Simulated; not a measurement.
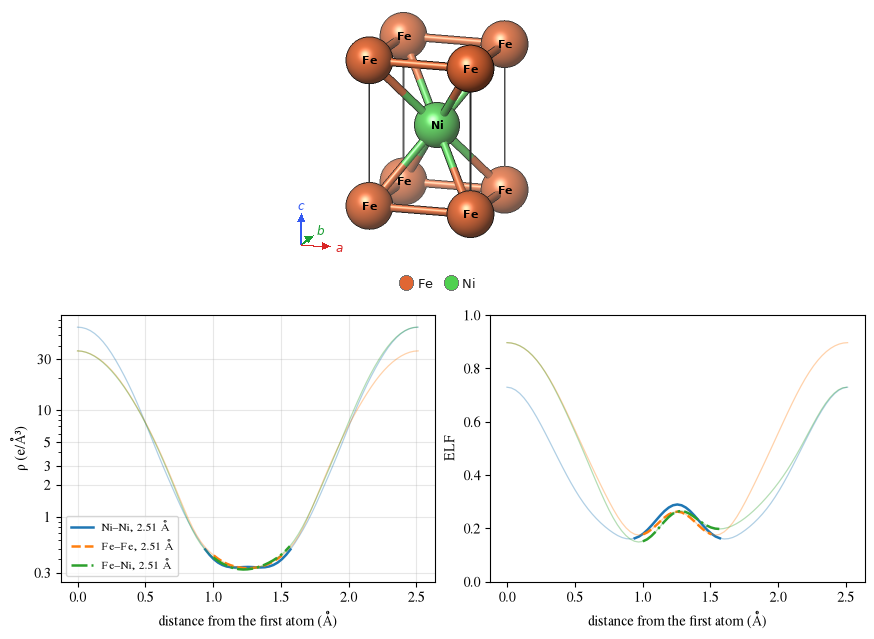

Figure. FeNi. Valence charge density (pseudo) and electron localisation function along straight lines between neighbouring atoms. Thin, pale parts lie inside the atomic spheres. The structure is drawn too.

Space group P4/mmm; spin-polarised.

The calculation used DFT r2SCAN, scalar-relativistic, plane waves, PAW.

The density is the valence pseudo-density of a PAW calculation; it isn't the true density close to the nuclei.

```
CELL_PARAMETERS angstrom
2.51294 0.00000 0.00000
0.00000 2.51294 0.00000
0.00000 0.00000 3.53483
ATOMIC_POSITIONS crystal
Fe 0.00000 0.00000 0.00000
Ni 0.50000 0.50000 0.50000
```

Question: Compare the contacts.

Answer: Ni–Ni (2.51 Å): ρ at the midpoint is about 0.34 e/Å³; the ELF is about 0.30 at the midpoint; no localised pair shows between them.
Fe–Fe (2.51 Å): the density is about 0.33 e/Å³ at the midpoint; the ELF is about 0.25 at the midpoint (no localised pair shows between them).
Fe–Ni (2.51 Å): the density is about 0.32 e/Å³ at the midpoint; the ELF is about 0.25 at the midpoint: no localised pair shows between them.

Timing: the r2SCAN cell relaxation behind this (2 atoms in its input) took 6.5 min on one thread (processor not recorded). Command: `dft run input.yaml --threads 1 --pin off --max-ram 2560MiB --backend cpu --events-out ev --progress --plain --runs-dir out`. The program was a development build.
